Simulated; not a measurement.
# BeS: thermal expansion from first principles

BeS (space group F4̄3m, No. 216), a = 4.796 Å. Computed with LDA phonons from the program in the quasi-harmonic approximation.

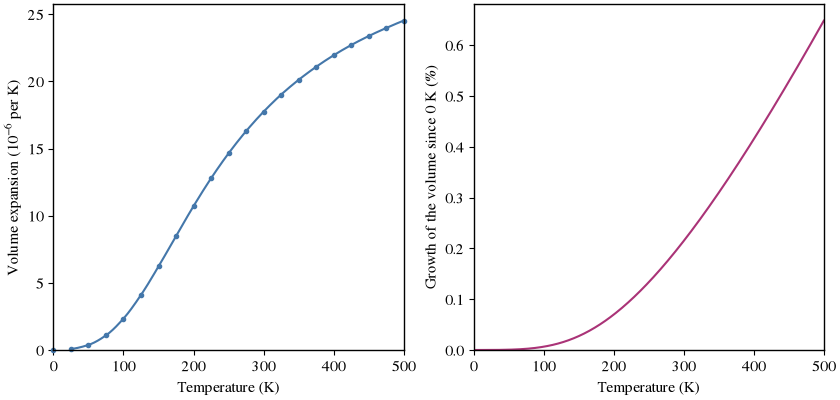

At 300 K the volume grows by 17.7 × 10⁻⁶ per kelvin, which is 5.9 × 10⁻⁶ for a length. From 0 to 500 K the volume grows by 0.65 % in all. These are quasi-harmonic values: phonons at several volumes, no other anharmonic effects.

Run time: 17 s on 4 threads of Arm Neoverse V2, shared host (DFPT phonons, LDA, BeS, 2 atoms, k-mesh 8×8×8, cutoff 420 eV, q-mesh 4×4×4).
